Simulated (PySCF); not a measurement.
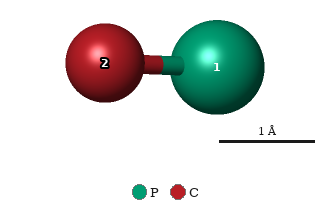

The structure as given in the input (ball-and-stick view, seen at an oblique angle; atoms are numbered from 1 in the order of the input). Bond lengths as drawn: C–P 1.44 Å.

**Single-point calculation of CP**

System: CP, multiplicity 2.
Method: UKS-lda,vwn/lanl2dz, gradient (PySCF 2.14.0).

Figures and captions count atoms from 1; the log counts them from 0 in places.

### Input file
```python
from pyscf import gto, dft

mol = gto.M(
    atom='P 0 0 0; C 0 0 1.437',
    basis='lanl2dz',
    ecp={'P': 'lanl2dz'},
    charge=0,
    spin=1,
    verbose=4,
)
mf = dft.UKS(mol, xc='lda,vwn')
mf.kernel()
g = mf.nuc_grad_method()
g.grid_response = True
g.kernel()
mf.dip_moment()
print('orbital energies (hartree):', [e[max(0, n-3):n+3].round(4) for e, n in zip(mf.mo_energy, mol.nelec)])
```

Run on 1 CPU thread, shared host.

Command:
```bash
python input.py
```

### Output
```
PySCF version 2.14.0

[INPUT] verbose = 4
[INPUT] num. atoms = 2
[INPUT] num. electrons = 11
[INPUT] charge = 0
[INPUT] spin (= nelec alpha-beta = 2S) = 1
[INPUT] symmetry False subgroup None
[INPUT] Mole.unit = angstrom
[INPUT] Symbol           X                Y                Z      unit          X                Y                Z       unit  Magmom
[INPUT]  1 P      0.000000000000   0.000000000000   0.000000000000 AA    0.000000000000   0.000000000000   0.000000000000 Bohr   0.0
[INPUT]  2 C      0.000000000000   0.000000000000   1.437000000000 AA    0.000000000000   0.000000000000   2.715536441000 Bohr   0.0

nuclear repulsion = 11.0475409377871
number of shells = 9
number of NR pGTOs = 37
number of NR cGTOs = 17
basis = lanl2dz
ecp = {'P': 'lanl2dz'}

******** <class 'pyscf.dft.uks.UKS'> ********
method = UKS
initial guess = minao
damping factor = 0
level_shift factor = 0
DIIS = <class 'pyscf.scf.diis.CDIIS'>
diis_start_cycle = 1
diis_space = 8
diis_damp = 0
SCF conv_tol = 1e-09
SCF conv_tol_grad = None
SCF max_cycles = 50
direct_scf = True
direct_scf_tol = 1e-13
number electrons alpha = 6  beta = 5
XC library pyscf.dft.libxc version 7.0.0
    S. Lehtola, C. Steigemann, M. J.T. Oliveira, and M. A.L. Marques.,  SoftwareX 7, 1–5 (2018)
XC functionals = lda,vwn
    P. A. M. Dirac.,  Math. Proc. Cambridge Philos. Soc. 26, 376 (1930)
    F. Bloch.,  Z. Phys. 57, 545 (1929)
    S. H. Vosko, L. Wilk, and M. Nusair.,  Can. J. Phys. 58, 1200 (1980)
radial grids:
    Treutler-Ahlrichs [JCP 102, 346 (1995); DOI:10.1063/1.469408] (M4) radial grids

becke partition: Becke, JCP 88, 2547 (1988); DOI:10.1063/1.454033
pruning grids: <function nwchem_prune>
grids dens level: 3
symmetrized grids: False
atomic radii adjust function: <function treutler_atomic_radii_adjust>
small_rho_cutoff = 0
Set gradient conv threshold to 3.16228e-05
tot grids = 33304
init E= -42.5528013046271
  alpha nocc = 6  HOMO = -0.112965769430494  LUMO = 0.0610591429920079
  beta  nocc = 5  HOMO = -0.201175414328149  LUMO = -0.112965769430494

WARN: HOMO -0.112965769430494 >= LUMO -0.112965769430494

cycle= 1 E= -43.0272709493209  delta_E= -0.474  |g|= 1.05  |ddm|= 2.06
  alpha nocc = 6  HOMO = -0.00187234967814565  LUMO = 0.192753583447168
  beta  nocc = 5  HOMO = -0.465820141380272  LUMO = 0.0293071784314698
  HOMO = -0.00187234967815  LUMO = 0.0293071784315  gap/eV = 0.84844
cycle= 2 E= -40.5474677073239  delta_E= 2.48  |g|= 1.49  |ddm|= 16.6
  alpha nocc = 6  HOMO = -0.280856297010281  LUMO = -0.0838812591818217
  beta  nocc = 5  HOMO = -0.331449662031381  LUMO = -0.255054936314708
  HOMO = -0.28085629701  LUMO = -0.255054936315  gap/eV = 0.70209
cycle= 3 E= -43.8769419249809  delta_E= -3.33  |g|= 0.457  |ddm|= 16.4
  alpha nocc = 6  HOMO = -0.253133071896628  LUMO = -0.0349628333806196
  beta  nocc = 5  HOMO = -0.256985204876104  LUMO = -0.210863108705844
  HOMO = -0.253133071897  LUMO = -0.210863108706  gap/eV = 1.15022
cycle= 4 E= -43.8737936701897  delta_E= 0.00315  |g|= 0.43  |ddm|= 0.447
  alpha nocc = 6  HOMO = -0.290406729949981  LUMO = -0.0685824276193296
  beta  nocc = 5  HOMO = -0.295368869374061  LUMO = -0.241254113565319
  HOMO = -0.29040672995  LUMO = -0.241254113565  gap/eV = 1.33751
cycle= 5 E= -43.9208529123282  delta_E= -0.0471  |g|= 0.372  |ddm|= 0.237
  alpha nocc = 6  HOMO = -0.273820079058577  LUMO = -0.0571801141941171
  beta  nocc = 5  HOMO = -0.283961481908906  LUMO = -0.218944220005611
  HOMO = -0.273820079059  LUMO = -0.218944220006  gap/eV = 1.49325
cycle= 6 E= -43.960448973597  delta_E= -0.0396  |g|= 0.265  |ddm|= 0.162
  alpha nocc = 6  HOMO = -0.285206121204644  LUMO = -0.0573872240554617
  beta  nocc = 5  HOMO = -0.284002803231583  LUMO = -0.209806343766263
  HOMO = -0.284002803232  LUMO = -0.209806343766  gap/eV = 2.01899
cycle= 7 E= -44.0041232656986  delta_E= -0.0437  |g|= 0.0727  |ddm|= 0.233
  alpha nocc = 6  HOMO = -0.282703041375595  LUMO = -0.0574839421075591
  beta  nocc = 5  HOMO = -0.284060471710209  LUMO = -0.208000000853909
  HOMO = -0.282703041376  LUMO = -0.208000000854  gap/eV = 2.03277
cycle= 8 E= -44.0083614158411  delta_E= -0.00424  |g|= 0.0166  |ddm|= 0.0916
  alpha nocc = 6  HOMO = -0.282869497950403  LUMO = -0.0598251233426383
  beta  nocc = 5  HOMO = -0.285724968160438  LUMO = -0.210867406960523
  HOMO = -0.28286949795  LUMO = -0.210867406961  gap/eV = 1.95928
cycle= 9 E= -44.0087005316996  delta_E= -0.000339  |g|= 0.00181  |ddm|= 0.0394
  alpha nocc = 6  HOMO = -0.282349503138689  LUMO = -0.059661341334778
  beta  nocc = 5  HOMO = -0.285503300700482  LUMO = -0.210578749814718
  HOMO = -0.282349503139  LUMO = -0.210578749815  gap/eV = 1.95298
cycle= 10 E= -44.0087035678734  delta_E= -3.04e-06  |g|= 0.000642  |ddm|= 0.00432
  alpha nocc = 6  HOMO = -0.282401613711825  LUMO = -0.0597065339617888
  beta  nocc = 5  HOMO = -0.285548700498396  LUMO = -0.210670846837698
  HOMO = -0.282401613712  LUMO = -0.210670846838  gap/eV = 1.95189
cycle= 11 E= -44.0087038541172  delta_E= -2.86e-07  |g|= 6.27e-05  |ddm|= 0.000827
  alpha nocc = 6  HOMO = -0.282394256644245  LUMO = -0.0597060858688068
  beta  nocc = 5  HOMO = -0.285545814677395  LUMO = -0.210671050512644
  HOMO = -0.282394256644  LUMO = -0.210671050513  gap/eV = 1.95169
cycle= 12 E= -44.0087038575544  delta_E= -3.44e-09  |g|= 2.46e-06  |ddm|= 0.000117
  alpha nocc = 6  HOMO = -0.282394348984861  LUMO = -0.0597062530188284
  beta  nocc = 5  HOMO = -0.285545965690656  LUMO = -0.210671570291646
  HOMO = -0.282394348985  LUMO = -0.210671570292  gap/eV = 1.95168
cycle= 13 E= -44.008703857559  delta_E= -4.57e-12  |g|= 2.84e-07  |ddm|= 3.27e-06
  alpha nocc = 6  HOMO = -0.282394273373685  LUMO = -0.059706235678175
  beta  nocc = 5  HOMO = -0.285545965857259  LUMO = -0.210671484644076
  HOMO = -0.282394273374  LUMO = -0.210671484644  gap/eV = 1.95168
```

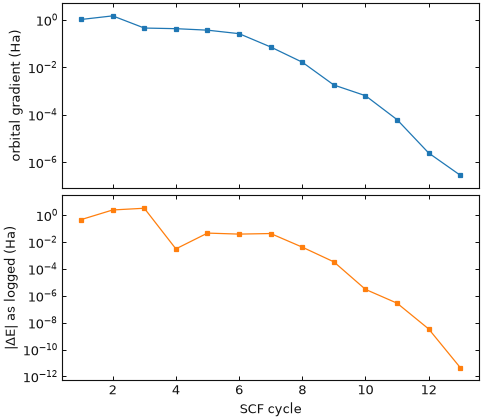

Convergence of the self-consistent field: orbital gradient and size of the energy change against the SCF cycle. The residual falls almost steadily, with no more than small rises.

```
Extra cycle  E= -44.0087038575581  delta_E= 9.09e-13  |g|= 1.21e-06  |ddm|= 1.36e-06
converged SCF energy = -44.0087038575581  <S^2> = 0.76599473  2S+1 = 2.0159313

******** <class 'pyscf.grad.uks.Gradients'> for <class 'pyscf.dft.uks.UKS'> ********
unit = Eh/Bohr
grid_response = True
--------------- UKS gradients ---------------
         x                y                z
0 P    -0.0000000000     0.0000000000     0.2448741931
1 C     0.0000000000    -0.0000000000    -0.2448741931
----------------------------------------------
Dipole moment(X, Y, Z, Debye):  0.00000,  0.00000, -0.98449
orbital energies (hartree): [array([-0.3009, -0.3009, -0.2824, -0.0793, -0.0793,  0.1101]), array([-0.3649, -0.2855, -0.2855, -0.2107, -0.0597, -0.0597])]
```

### Key numbers

| quantity | value |
| --- | --- |
| outcome | converged |
| SCF energy | −44.008704 hartree |
| ⟨S²⟩ | 0.766 |
| dipole moment | 0.98 D |
| wall time | 1.4 s |
